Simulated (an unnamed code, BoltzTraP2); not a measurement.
## Strain and the band edges of RbErSe2

What does a small strain do to the gap and valleys of RbErSe2?

Method: DFT PBEsol+U, scalar-relativistic, plane waves, PAW, in the unnamed code.

In doubt: a part-filled 4f shell, where there is one, can sit in one of many states, so energies may not be the lowest and differences between runs may mislead; derivatives with an open 4f shell can jump between states (steps 2, 4, 5, 6, 7), which bears on forces and vibrations; warnings of the run leave room for a lower electronic state (step 6), so energies may not be the lowest and differences between runs may mislead.

## (1) The starting structure

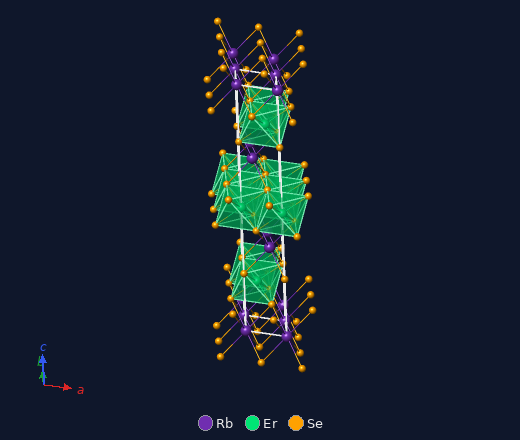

The cell as given, slightly off an axis (rubidium purple, erbium green, selenium orange). 1×2×1 cells are drawn. This picture shows the conventional cell, with its axes. Some periodic images of atoms are drawn too.

## (2) Run at the given cell

The cell keeps its given size, so that the results do not carry the functional's error in volume. The ions relax in it.

The input, input.yaml:

```yaml
crystal:
  lattice:
    - [2.07705, 1.199185, 7.858667]
    - [-2.07705, 1.199185, 7.858667]
    - [0.0, -2.398371, 7.858667]
  atoms:
    - { symbol: Rb, position: [1.0, 0.0, 0.0] }
    - { symbol: Er, position: [0.5, 0.5, 0.5], spin: 3.28 }
    - { symbol: Se, position: [0.2322, 0.2322, 0.2322] }
    - { symbol: Se, position: [0.7678, 0.7678, 0.7678] }
kpoints:
  mp_grid: { grid: [9, 9, 9] }
hamiltonian:
  xc: pbesol
  hubbard: { sites: [{ species: Er, l: f, u_eff: 6.0 }] }
scf:
  occupations: { method: gaussian, width: 0.02 }
output:
  forces: true
  stress: true
  eigenvalues: true
  populations: true
magnetization:
  spin_polarized: true
relax:
  adjacent_minimum: "off"
  f_tol: 0.001
  max_steps: 60
```

Launch:

```
$ dft run input.yaml --threads 2 --pin off --max-ram 5120MiB --backend cpu --events-out ev --progress --plain --runs-dir out
```

Numbers of over 12 decimals in the logs are rounded to 6 here.

Output:

```text
[...]
- { symbol: Er, position: [0.5, 0.5, 0.500000] }
    - { symbol: Se, position: [0.231462, 0.231462, 0.231462] }
    - { symbol: Se, position: [0.768538, 0.768538, 0.768538] }
--- Löwdin populations: 4 sites ---
  site symbol       q [e]    m [muB]
     0     Rb      8.2144     0.0011
     1     Er     21.6987     2.9701
     2     Se     16.4577     0.0031
     3     Se     16.4577     0.0031
  spilling = 0.002722 (of n_electrons = 63.000000)
[key lines of the parts left out:]
SCF converged after 8 iterations
Magnetization: 3.0000 μB (33.0000 up, 30.0000 down)
Free energy (F): -26044.764382 eV
Fermi energy:    8.276409 eV
P = ⅓ Tr σ = -0.3677 GPa (-3.677 kbar)
```

Run time: 98 s. Hardware: 2 threads of Intel Xeon Platinum 8488C (Sapphire Rapids), shared host; peak memory 1.1 GiB.

Relaxation path:

| step | energy less that of the first step (eV) | largest force component (eV/Å) |
| --- | --- | --- |
| 1 | 0.0000 | 0.1308 |
| 2 | -0.0004 | 0.1200 |
| 3 | -0.0023 | 0.0004 |
| 4 | -0.0023 | 0.0003 |

The run keeps the 12 symmetry operations that it works with, so distortions that break them were not tested.

The atoms that moved most (Å):

| atom | dx | dy | dz | length |
| --- | --- | --- | --- | --- |
| Se4 | 0.000 | 0.000 | 0.017 | 0.017 |
| Se3 | 0.000 | 0.000 | -0.017 | 0.017 |

The relaxed structure:

```cif
data_structure
_symmetry_space_group_name_H-M 'P 1'
_symmetry_Int_Tables_number 1
_cell_length_a 8.2165
_cell_length_b 8.2165
_cell_length_c 8.2165
_cell_angle_alpha 29.285
_cell_angle_beta 29.285
_cell_angle_gamma 29.285
_cell_volume 117.44
loop_
_atom_site_label
_atom_site_type_symbol
_atom_site_fract_x
_atom_site_fract_y
_atom_site_fract_z
_atom_site_occupancy
Rb1 Rb 0.00000 0.00000 0.00000 1
Er2 Er 0.50000 0.50000 0.50000 1
Se3 Se 0.23146 0.23146 0.23146 1
Se4 Se 0.76854 0.76854 0.76854 1
```

This step gave:

| Quantity | Value |
| --- | --- |
| free energy | -26044.7644 eV |
| magnetization | 3.000 μB |
| absolute magnetization | 3.034 μB |
| site moments | 1.48e-4, 2.986, -0.005452, -0.005452 μB |
| pressure | -0.3677 GPa |
| energy per atom | -6511.1911 eV |
| volume per atom | 29.36 Å³ |
| gap by spin | 1.751, 1.085 eV |
| VBM k | 0, 0, 0 |
| CBM k | 0, 0.1111, -0.4444 |
| gap on the ground-state mesh | 1.085 eV |
| direct gap on the ground-state mesh | 1.212 eV |

The relaxation ends 0.6 meV an atom lower, with a largest force component of 3.1e-4 eV/Å.

## (3) Effective masses

Central differences along 13 directions give the curvature at each extremum. Two step lengths are used, which the caption names.

The input, input.yaml:

```yaml
crystal:
  lattice:
    - [2.0770499625, 1.1991851883, 7.8586670254]
    - [-2.0770499625, 1.1991851883, 7.8586670254]
    - [0.0, -2.3983708766, 7.8586669491]
  atoms:
    - { symbol: Rb, position: [1.0, 0.0, 0.0] }
    - { symbol: Er, position: [0.5, 0.5, 0.5], spin: 3.28 }
    - { symbol: Se, position: [0.2314624492, 0.2314624492, 0.2314624492] }
    - { symbol: Se, position: [0.7685375508, 0.7685375508, 0.7685375508] }
kpoints:
  mp_grid: { grid: [9, 9, 9] }
hamiltonian:
  xc: pbesol
  hubbard: { sites: [{ species: Er, l: f, u_eff: 6.0 }] }
scf:
  occupations: { method: gaussian, width: 0.01 }
  n_extra_bands: 10
output:
  eigenvalues: true
  populations: true
  eigenstates:
    kpoints:
      - [0.0, 0.0, -0.5]
      - [0.002644582, -0.002644582, -0.5]
      - [0.00152685, 0.00152685, -0.503053701]
      - [0.010005966, 0.010005966, -0.489994034]
      - [0.002949648, -0.000790356, -0.502159292]
      - [0.000790356, -0.002949648, -0.497840708]
      - [0.008945288, 0.005205284, -0.492924714]
      - [-0.005205284, -0.008945288, -0.507075286]
      [... 204 more points cut here ...]
magnetization:
  spin_polarized: true
checkpoint:
  read: start.run
  write: ck
  compress: false
  write_wavefunctions: false
  write_every: 100000
```

Output:

```text
[...]
k-point 84 ↓: bands = [... 28 lower, 7.1526, 7.4838, 8.8824, 8.9388, 8.9394, 10.6685, 11.2273, 11.3416, ... 6 higher]
Occupation matrices written to <dir>
--- Löwdin populations: 4 sites ---
  site symbol       q [e]    m [muB]
     0     Rb      8.2144     0.0011
     1     Er     21.6987     2.9701
     2     Se     16.4577     0.0031
     3     Se     16.4577     0.0031
  spilling = 0.002722 (of n_electrons = 63.000000)
[key lines of the parts left out:]
SCF converged after 3 iterations
Magnetization: 3.0000 μB (33.0000 up, 30.0000 down)
Free energy (F): -26044.764388 eV
Fermi energy:    8.276715 eV
```

Run time: 2.1 min. Hardware: 2 threads; peak memory 2.8 GiB; 4.1 min of CPU time.

Numbers from this step:

```
gap                             : 1.082 eV
least direct gap at the extrema : 1.212 eV
```

Principal masses from central differences at 0.008 and 0.03 1/Å; none where several bands meet, where no mass tensor could be fitted or where the gap at the point is too small for a parabola; further search points (duplicates, points on the flank of a listed extremum, points without a mass tensor) are left out. Band extrema:

| band | point | k1 | k2 | k3 | valleys in the zone | degeneracy | E - E_VBM (eV) | direct gap there (eV) | m1 (m_e) | m2 (m_e) | m3 (m_e) | DOS mass of one valley (m_e) | conductivity mass (m_e) | non-parabolicity (1/eV) |
| --- | --- | --- | --- | --- | --- | --- | --- | --- | --- | --- | --- | --- | --- | --- |
| conduction | L | 0 | 0 | -0.5 | 3 | 1 | 1.082 | 2.031 | 12.5 | 35.2 | 36.7 | 25.3 | 22.1 | - |
| conduction | T | -0.5 | -0.5 | -0.5 | 1 | 1 | 1.141 | 1.255 | 5.43 | 16.5 | 16.5 | 11.4 | 9.82 | - |
| valence | Γ | 0 | 0 | 0 | 1 | 2 | 0 | 1.212 | - | - | - | - | - | - |

The refined gap is 1.082 eV, within a few meV of the value on the ground-state mesh. Spin–orbit coupling is left out, and with these heavy atoms it can move the edges and change the masses.

## (4) Strained cell: uniform, +0.5 %

Uniform scaling of the cell gives the volume potentials and the stiffness against it.

The cell differs from the one that the last finished run ended in (a 8.216 → 8.258 Å, b 8.216 → 8.258 Å, c 8.216 → 8.258 Å).

The input, input.yaml:

```yaml
crystal:
  lattice:
    - [2.0874352123, 1.2051811143, 7.8979603606]
    - [-2.0874352123, 1.2051811143, 7.8979603606]
    - [0.0, -2.410362731, 7.8979602839]
  atoms:
    - { symbol: Rb, position: [1.0, 0.0, 0.0] }
    - { symbol: Er, position: [0.5, 0.5, 0.5], spin: 3.28 }
    - { symbol: Se, position: [0.2314624492, 0.2314624492, 0.2314624492] }
    - { symbol: Se, position: [0.7685375508, 0.7685375508, 0.7685375508] }
kpoints:
  mp_grid: { grid: [6, 6, 6] }
hamiltonian:
  xc: pbesol
  hubbard: { sites: [{ species: Er, l: f, u_eff: 6.0 }] }
scf:
  occupations: { method: gaussian, width: 0.01 }
  n_extra_bands: 8
output:
  forces: true
  stress: true
  eigenvalues: true
  populations: true
  eigenstates:
    kpoints:
      - [0.0, 0.0, 0.5]
      - [0.0, 0.5, 0.0]
      - [0.5, 0.0, 0.0]
      - [0.0, -0.334780532, 0.334780532]
      - [-0.334780532, 0.0, 0.334780532]
      - [-0.334780532, 0.334780532, 0.0]
      - [0.5, 0.5, 0.5]
      - [0.0, 0.0, 0.0]
  write_potential: true
  volumetric_format: npy
magnetization:
  spin_polarized: true
relax:
  adjacent_minimum: "off"
  f_tol: 0.002
  max_steps: 30
```

Output:

```text
[...]
Crystal: 4 atoms, lattice volume = 119.215 Å³
Basis set: ecut = 420 eV, 2289 PW (Γ), FFT grids on a1−a2, a2, −a2+a3, exchange–correlation on 60×120×60 points (8 copies of the dense FFT grid, shifted against one another)
Bands: 40, of which v1, the nominal top of the filled ones, is band 32 counted from 1 (31 counted from 0)
[...]
- { symbol: Er, position: [0.500000, 0.500000, 0.500000] }
    - { symbol: Se, position: [0.231348, 0.231348, 0.231348] }
    - { symbol: Se, position: [0.768652, 0.768652, 0.768652] }
--- Löwdin populations: 4 sites ---
  site symbol       q [e]    m [muB]
     0     Rb      8.2159    -0.0004
     1     Er     21.6804     2.9713
     2     Se     16.4657     0.0034
     3     Se     16.4657     0.0034
  spilling = 0.002734 (of n_electrons = 63.000000)
[key lines of the parts left out:]
SCF converged after 6 iterations
Magnetization: 3.0000 μB (33.0000 up, 30.0000 down)
Free energy (F): -26044.754828 eV
Fermi energy:    8.084134 eV
P = ⅓ Tr σ = -0.9878 GPa (-9.878 kbar)
```

The job ended after 45 s (2 threads; peak memory 0.74 GiB; 87 s of CPU time).

No atom moved by 0.005 Å in the relaxation.

From the run's Fermi level; bands 1 to 63 are filled; both spin channels merged, filled and empty levels each in order. Levels at the listed points:

| k1 | k2 | k3 | band 61 (eV) | band 62 (eV) | band 63 (eV) | band 64 (eV) | band 65 (eV) | band 66 (eV) |
| --- | --- | --- | --- | --- | --- | --- | --- | --- |
| 0 | 0 | 0.5 | -1.849 | -1.537 | -1.523 | 0.5556 | 0.6025 | 0.6165 |
| 0 | 0.5 | 0 | -1.849 | -1.537 | -1.523 | 0.5556 | 0.6025 | 0.6165 |
| 0.5 | 0 | 0 | -1.849 | -1.537 | -1.523 | 0.5556 | 0.6025 | 0.6165 |
| 0 | -0.3348 | 0.3348 | -1.94 | -1.889 | -1.858 | 0.5586 | 0.5591 | 0.6052 |
| -0.3348 | 0 | 0.3348 | -1.94 | -1.889 | -1.858 | 0.5586 | 0.5591 | 0.6052 |
| -0.3348 | 0.3348 | 0 | -1.94 | -1.889 | -1.858 | 0.5586 | 0.5591 | 0.6052 |
| 0.5 | 0.5 | 0.5 | -0.7949 | -0.6647 | -0.6647 | 0.5901 | 0.7128 | 0.7128 |
| 0 | 0 | 0 | -0.7004 | -0.5555 | -0.5555 | 0.6254 | 0.7304 | 0.7304 |

The pressure is -0.99 GPa.

## (5) Strained cell: uniform, -0.5 %

The opposite sign, so that central differences cancel the even orders.

The cell differs from the one that the last finished run ended in (a 8.258 → 8.175 Å, b 8.258 → 8.175 Å, c 8.258 → 8.175 Å).

Edit input.yaml of step 4 so:

```diff
@@ -2,5 +2,5 @@
   lattice:
-    - [2.0874352123, 1.2051811143, 7.8979603606]
-    - [-2.0874352123, 1.2051811143, 7.8979603606]
-    - [0.0, -2.410362731, 7.8979602839]
+    - [2.0666647127, 1.1931892624, 7.8193736903]
+    - [-2.0666647127, 1.1931892624, 7.8193736903]
+    - [0.0, -2.3863790222, 7.8193736144]
   atoms:
```

Output:

```text
[...]
Crystal: 4 atoms, lattice volume = 115.692 Å³
Basis set: ecut = 420 eV, 2247 PW (Γ), FFT grids on a1−a2, a2, −a2+a3, exchange–correlation on 60×120×60 points (8 copies of the dense FFT grid, shifted against one another)
Bands: 40, of which v1, the nominal top of the filled ones, is band 32 counted from 1 (31 counted from 0)
[...]
- { symbol: Er, position: [0.5, 0.5, 0.5] }
    - { symbol: Se, position: [0.232170, 0.232170, 0.232170] }
    - { symbol: Se, position: [0.767830, 0.767830, 0.767830] }
--- Löwdin populations: 4 sites ---
  site symbol       q [e]    m [muB]
     0     Rb      8.2134    -0.0003
     1     Er     21.7080     2.9719
     2     Se     16.4538     0.0033
     3     Se     16.4538     0.0033
  spilling = 0.002712 (of n_electrons = 63.000000)
[key lines of the parts left out:]
SCF converged after 6 iterations
Magnetization: 3.0000 μB (33.0000 up, 30.0000 down)
Free energy (F): -26044.764343 eV
Fermi energy:    8.471621 eV
P = ⅓ Tr σ = 0.1548 GPa (1.548 kbar)
```

Wall time 44 s (2 threads); peak memory 0.75 GiB.

Relaxation path:

| step | energy less that of the first step (eV) | largest force component (eV/Å) |
| --- | --- | --- |
| 1 | 0.0000 | 0.1300 |
| 2 | -0.0001 | 0.1278 |
| 3 | -0.0022 | 0.0000 |
| 4 | -0.0022 | 0.0000 |

Forces are held to the 12 operations that the run works with; a distortion that breaks them can't arise in this run.

The atoms that moved most (Å):

| atom | dx | dy | dz | length |
| --- | --- | --- | --- | --- |
| Se4 | 0.000 | 0.000 | -0.017 | 0.017 |
| Se3 | 0.000 | 0.000 | 0.017 | 0.017 |

Final coordinates:

```cif
data_structure
_symmetry_space_group_name_H-M 'P 1'
_symmetry_Int_Tables_number 1
_cell_length_a 8.1754
_cell_length_b 8.1754
_cell_length_c 8.1754
_cell_angle_alpha 29.285
_cell_angle_beta 29.285
_cell_angle_gamma 29.285
_cell_volume 115.69
loop_
_atom_site_label
_atom_site_type_symbol
_atom_site_fract_x
_atom_site_fract_y
_atom_site_fract_z
_atom_site_occupancy
Rb1 Rb 0.00000 0.00000 0.00000 1
Er2 Er 0.50000 0.50000 0.50000 1
Se3 Se 0.23217 0.23217 0.23217 1
Se4 Se 0.76783 0.76783 0.76783 1
```

From the run's Fermi level; bands 1 to 63 are filled; both spin channels merged, filled and empty levels each in order. Levels at the listed points:

| k1 | k2 | k3 | band 61 (eV) | band 62 (eV) | band 63 (eV) | band 64 (eV) | band 65 (eV) | band 66 (eV) |
| --- | --- | --- | --- | --- | --- | --- | --- | --- |
| 0 | 0 | 0.5 | -1.94 | -1.581 | -1.565 | 0.5769 | 0.6302 | 0.6425 |
| 0 | 0.5 | 0 | -1.94 | -1.581 | -1.565 | 0.5769 | 0.6302 | 0.6425 |
| 0.5 | 0 | 0 | -1.94 | -1.581 | -1.565 | 0.5769 | 0.6302 | 0.6425 |
| 0 | -0.3348 | 0.3348 | -2.032 | -1.966 | -1.935 | 0.5794 | 0.5799 | 0.6331 |
| -0.3348 | 0 | 0.3348 | -2.032 | -1.966 | -1.935 | 0.5794 | 0.5799 | 0.6331 |
| -0.3348 | 0.3348 | 0 | -2.032 | -1.966 | -1.935 | 0.5794 | 0.5799 | 0.6331 |
| 0.5 | 0.5 | 0.5 | -0.8373 | -0.7013 | -0.7013 | 0.6141 | 0.7407 | 0.7407 |
| 0 | 0 | 0 | -0.7297 | -0.5768 | -0.5768 | 0.6502 | 0.7609 | 0.7609 |

The pressure is 0.15 GPa.

## (6) Strained cell: along x, +0.5 %

A stretch along x gives the potentials and stresses for that axis.

The cell differs from the one that the last finished run ended in (a 8.175 → 8.219 Å, b 8.175 → 8.219 Å, c 8.175 → 8.216 Å).

Edit input.yaml of step 5 so:

```diff
@@ -2,5 +2,5 @@
   lattice:
-    - [2.0666647127, 1.1931892624, 7.8193736903]
-    - [-2.0666647127, 1.1931892624, 7.8193736903]
-    - [0.0, -2.3863790222, 7.8193736144]
+    - [2.0874352123, 1.1991851883, 7.8586670254]
+    - [-2.0874352123, 1.1991851883, 7.8586670254]
+    - [0.0, -2.3983708766, 7.8586669491]
   atoms:
```

Output:

```text
[...]
Crystal: 4 atoms, lattice volume = 118.032 Å³
Basis set: ecut = 420 eV, 2275 PW (Γ), FFT grids on a1−a2, a2, −a2+a3, exchange–correlation on 60×120×60 points (8 copies of the dense FFT grid, shifted against one another)
Bands: 40, of which v1, the nominal top of the filled ones, is band 32 counted from 1 (31 counted from 0)
[...]
- { symbol: Er, position: [0.500000, 0.500000, 0.500000] }
    - { symbol: Se, position: [0.231757, 0.231757, 0.230939] }
    - { symbol: Se, position: [0.768243, 0.768243, 0.769061] }
--- Löwdin populations: 4 sites ---
  site symbol       q [e]    m [muB]
     0     Rb      8.2150     0.0003
     1     Er     21.6906     2.9692
     2     Se     16.4613     0.0041
     3     Se     16.4613     0.0041
  spilling = 0.002725 (of n_electrons = 63.000000)
[key lines of the parts left out:]
SCF converged after 5 iterations
Magnetization: 3.0000 μB (33.0000 up, 30.0000 down)
Free energy (F): -26044.762317 eV
Fermi energy:    8.195178 eV
P = ⅓ Tr σ = -0.5853 GPa (-5.853 kbar)
```

Elapsed: 7.1 min, on 2 threads; peak memory 1.8 GiB; 13 min of CPU time.

No atom moved by 0.005 Å in the relaxation.

From the run's Fermi level; bands 1 to 63 are filled; both spin channels merged, filled and empty levels each in order. Levels at the listed points:

| k1 | k2 | k3 | band 61 (eV) | band 62 (eV) | band 63 (eV) | band 64 (eV) | band 65 (eV) | band 66 (eV) |
| --- | --- | --- | --- | --- | --- | --- | --- | --- |
| 0 | 0 | 0.5 | -1.882 | -1.542 | -1.518 | 0.5406 | 0.6605 | 0.6667 |
| 0 | 0.5 | 0 | -1.886 | -1.515 | -1.502 | 0.5753 | 0.6325 | 0.6742 |
| 0.5 | 0 | 0 | -1.886 | -1.515 | -1.502 | 0.5753 | 0.6325 | 0.6742 |
| 0 | -0.3348 | 0.3348 | -1.943 | -1.896 | -1.876 | 0.5528 | 0.6413 | 0.6559 |
| -0.3348 | 0 | 0.3348 | -1.943 | -1.896 | -1.876 | 0.5528 | 0.6413 | 0.6559 |
| -0.3348 | 0.3348 | 0 | -1.97 | -1.885 | -1.851 | 0.5526 | 0.6416 | 0.6558 |
| 0.5 | 0.5 | 0.5 | -0.6691 | -0.6638 | -0.655 | 0.6219 | 0.6888 | 0.7375 |
| 0 | 0 | 0 | -0.557 | -0.5486 | -0.5406 | 0.6711 | 0.6935 | 0.7709 |

## (7) Strained cell: along z, +0.5 %

A stretch along z gives the potentials and stresses for that axis.

The cell differs from the one that the last finished run ended in (a 8.219 → 8.254 Å, b 8.219 → 8.254 Å, c 8.216 → 8.254 Å, γ 29.4 → 29.1°).

Edit input.yaml of step 6 so:

```diff
@@ -2,5 +2,5 @@
   lattice:
-    - [2.0874352123, 1.1991851883, 7.8586670254]
-    - [-2.0874352123, 1.1991851883, 7.8586670254]
-    - [0.0, -2.3983708766, 7.8586669491]
+    - [2.0770499625, 1.1991851883, 7.8979603606]
+    - [-2.0770499625, 1.1991851883, 7.8979603606]
+    - [0.0, -2.3983708766, 7.8979602839]
   atoms:
```

Output:

```text
[...]
Crystal: 4 atoms, lattice volume = 118.032 Å³
Basis set: ecut = 420 eV, 2259 PW (Γ), FFT grids on a1−a2, a2, −a2+a3, exchange–correlation on 60×120×60 points (8 copies of the dense FFT grid, shifted against one another)
Bands: 40, of which v1, the nominal top of the filled ones, is band 32 counted from 1 (31 counted from 0)
[...]
- { symbol: Er, position: [0.5, 0.5, 0.5] }
    - { symbol: Se, position: [0.231305, 0.231305, 0.231305] }
    - { symbol: Se, position: [0.768695, 0.768695, 0.768695] }
--- Löwdin populations: 4 sites ---
  site symbol       q [e]    m [muB]
     0     Rb      8.2146     0.0011
     1     Er     21.6942     2.9701
     2     Se     16.4598     0.0031
     3     Se     16.4598     0.0031
  spilling = 0.002725 (of n_electrons = 63.000000)
[key lines of the parts left out:]
SCF converged after 6 iterations
Magnetization: 3.0000 μB (33.0000 up, 30.0000 down)
Free energy (F): -26044.759281 eV
Fermi energy:    8.223678 eV
P = ⅓ Tr σ = -0.5358 GPa (-5.358 kbar)
```

The job ended after 35 s (2 threads; peak memory 0.75 GiB; 68 s of CPU time).

No atom moved by 0.005 Å in the relaxation.

From the run's Fermi level; bands 1 to 63 are filled; both spin channels merged, filled and empty levels each in order. Levels at the listed points:

| k1 | k2 | k3 | band 61 (eV) | band 62 (eV) | band 63 (eV) | band 64 (eV) | band 65 (eV) | band 66 (eV) |
| --- | --- | --- | --- | --- | --- | --- | --- | --- |
| 0 | 0 | 0.5 | -1.915 | -1.521 | -1.477 | 0.5346 | 0.6476 | 0.6689 |
| 0 | 0.5 | 0 | -1.915 | -1.521 | -1.477 | 0.5346 | 0.6476 | 0.6689 |
| 0.5 | 0 | 0 | -1.915 | -1.521 | -1.477 | 0.5346 | 0.6476 | 0.6689 |
| 0 | -0.3348 | 0.3348 | -1.998 | -1.924 | -1.908 | 0.5406 | 0.6576 | 0.6577 |
| -0.3348 | 0 | 0.3348 | -1.998 | -1.924 | -1.908 | 0.5406 | 0.6576 | 0.6577 |
| -0.3348 | 0.3348 | 0 | -1.998 | -1.924 | -1.908 | 0.5406 | 0.6576 | 0.6577 |
| 0.5 | 0.5 | 0.5 | -0.6529 | -0.644 | -0.644 | 0.5917 | 0.6608 | 0.6608 |
| 0 | 0 | 0 | -0.5423 | -0.5346 | -0.5346 | 0.6633 | 0.6633 | 0.6888 |

(Part 1 of 2 ends here.)

[Launcher and loader lines and one remark on files are left out of these logs.]

[Logs are printed without paths, hosts, clocks, repeated set-up lines and the standing remarks that a program may print on its own settings, such as how far it seeks lower states.]

[Hosts, paths, dates, database ids (printed as entryN), source tags and the programs' standing remarks are cut or masked in the printed files.]
